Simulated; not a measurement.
In2O3

```xyz
30
Lattice="5.8538 0.0000 0.0000 -2.9269 5.0695 0.0000 0.0000 0.0000 14.5094" Properties=species:S:1:pos:R:3 pbc="T T T"
In    2.9269    1.6898    2.7646
In    0.0000    3.3797    7.6010
In    0.0000    0.0000   12.4375
In    0.0000    3.3797    4.4901
In    0.0000    0.0000    9.3266
In    2.9269    1.6898   14.1631
In    0.0000    0.0000    2.0719
In    2.9269    1.6898    6.9084
In    0.0000    3.3797   11.7448
In    0.0000    3.3797    0.3463
In    0.0000    0.0000    5.1828
In    2.9269    1.6898   10.0193
O     4.6626    1.6898    1.2091
O     1.7357    3.3797    6.0456
O     1.7357    0.0000   10.8821
O     2.0591    3.1930    1.2091
O    -0.8679    4.8828    6.0456
O    -0.8679    1.5032   10.8821
O     2.0590    0.1867    1.2091
O    -0.8678    1.8765    6.0456
O     2.0590    3.5664   10.8821
O     4.1181    0.0000    3.6274
O     1.1912    1.6898    8.4638
O    -1.7357    3.3797   13.3003
O    -2.0590    3.5664    3.6274
O     3.7948    0.1867    8.4638
O     0.8678    1.8765   13.3003
O     0.8679    1.5032    3.6274
O     3.7947    3.1930    8.4638
O     0.8679    4.8828   13.3003
```

Space group R-3c; computed pressure about −11 GPa in this cell.

Theory: DFT PBE, scalar-relativistic, plane waves, PAW.

In a PAW calculation such maps are meaningful between the atoms, not at the nuclei.

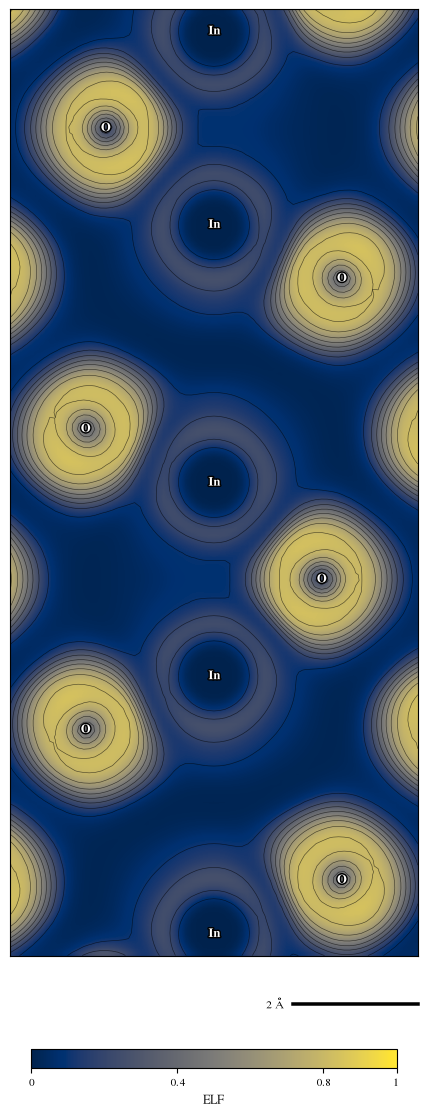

Figure 1. ELF on the (010) plane of the conventional cell.

> Read the bonding off the picture.

- Atoms in the plane: In and O.
- In–O (2.24 Å): the ELF peaks at about 0.80 in the valence shell of O, 0.6 Å from its nucleus, and is about 0.15 at the midpoint; no localised pair shows between them.
- In–O (2.33 Å): the ELF peaks at about 0.85 in the valence shell of O, 0.6 Å from its nucleus, and drops to about 0.15 between the two atoms; no localised pair shows between them.

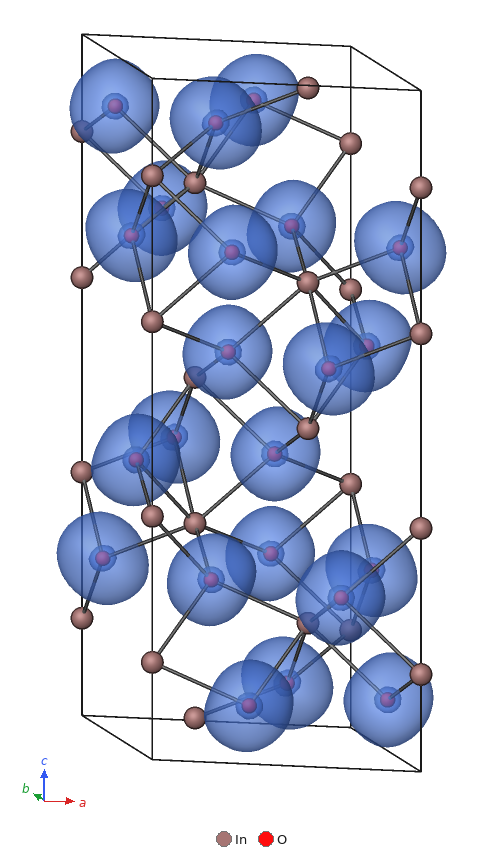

Figure 2. Isosurface of the electron localisation function at 0.6 (blue), seen slightly off an axis. Core shells and regions of very low density are left out. Sticks mark near contacts.

> What do the ELF domains correspond to?

The ELF exceeds this value in 18 regions wrapped around O (the valence shell of each), counted in one cell of 30 atoms. Regions shared between cells count once.

> Does the calculation give a band gap?

It is gapped, with a Kohn–Sham gap of 0.32 eV on the k-point mesh (the band edges may lie off the mesh, which would make the gap smaller).

The PBE single point behind this (10 atoms in its input) needed 11 s of wall time on 2 threads of Intel Xeon Platinum 8375C (Ice Lake), with a peak memory of 0.67 GiB. The command was `dft run input.yaml --threads 2 --pin off --max-ram 4096MiB --backend cpu --events-out ev --progress --plain --runs-dir out`. The host was shared, and the program was a development build.
